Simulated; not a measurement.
# Which axis? Three views of SrNbO₃

SrNbO₃, trigonal, space group R3̄c (No. 167), with a = 5.684 Å and c = 13.838 Å. This is the relaxed structure, by PBEsol.

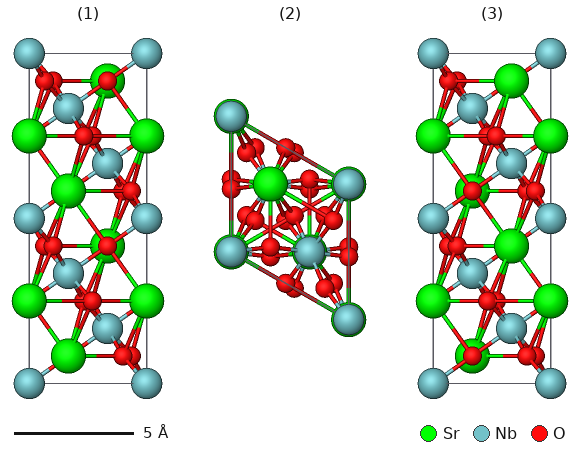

**Which panel looks down c?** Panel (2). Down c the outline of a hexagonal cell is a rhombus with angles of 60° and 120°, 5.68 Å on a side. The other two show rectangles of 4.92 by 13.84 Å, since a and b make an angle of 120° and so one of them is seen foreshortened.

Atoms that lie behind one another merge in such a view: the 50 balls drawn show at 30 places down a, 30 places down b and 28 places down c.

The run says nothing on whether this crystal structure is the stable one.

Cost of the run (cell relaxation, PBEsol, SrNbO3, 10 atoms, k-mesh 10×10×10, cutoff 420 eV): 41 s of wall time on 4 threads of Intel Xeon 6975P-C (Granite Rapids), shared host.
